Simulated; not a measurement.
Consider MgRh.

Input file:

```
crystal:
  lattice:
    - [3.1221166758, 0.0, 0.0]
    - [0.0, 3.1221166758, 0.0]
    - [0.0, 0.0, 3.1221166758]
  atoms:
    - { symbol: Mg, position: [0.0, 0.0, 0.0] }
    - { symbol: Rh, position: [0.5, 0.5, 0.5] }
basis:
  ecutwfc: 520.0
kpoints:
  mp_grid: { grid: [14, 14, 14] }
hamiltonian:
  xc: pbe
  pseudopotentials: { kind: paw }
scf:
  occupations: { method: gaussian, width: 0.15 }
output:
  forces: true
  stress: true
  eigenvalues: true
  write_density: true
  write_potential: true
  elf: true
  volumetric_format: npy
```

Launched as:

```sh
dft run input.yaml --threads 1 --pin off --max-ram 2048MiB --backend cpu --events-out ev --progress --plain --runs-dir out
```

Below, planes, directions and counts refer to the conventional cell (a = 3.12 Å, b = 3.12 Å, c = 3.12 Å, α = 90.00°, β = 90.00°, γ = 90.00°).

Space group Pm-3m; computed without spin polarisation.

Level of theory: DFT PBE, scalar-relativistic, plane waves, PAW.

> What will maps of the valence pseudo-density and electron localisation function show?

Mg–Rh (2.70 Å): ρ at the midpoint is about 0.25 e/Å³; the ELF is about 0.30 at the midpoint; no localised pair shows between them.

> Does the calculation make it a metal, or give it a gap?

It is gapless in this calculation (a metal or semimetal).

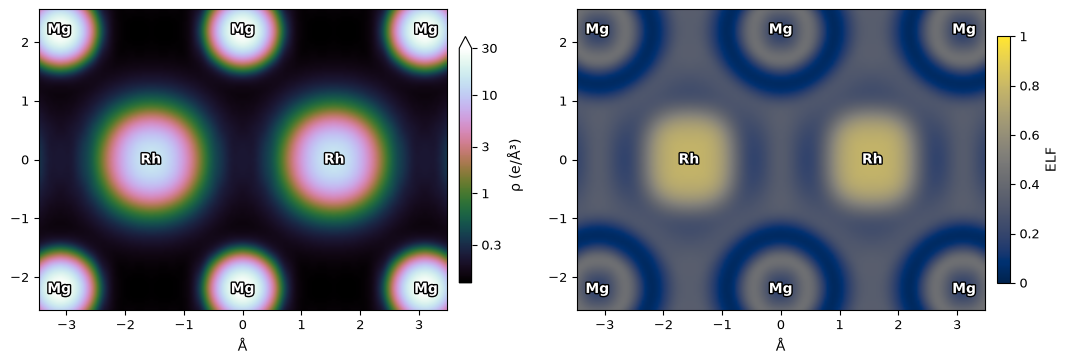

Computed valence pseudo-density and electron localisation function on the (101) plane of the conventional cell, in this order. 

The density is the valence pseudo-density of a PAW calculation; it isn't the true density close to the nuclei.

Time and hardware: the PBE single point behind this (2 atoms in its input) took 8.3 s of wall time on one thread of Arm Neoverse N1, with a peak memory of 0.35 GiB. The host was shared, so the time is rough. The program was a development build.
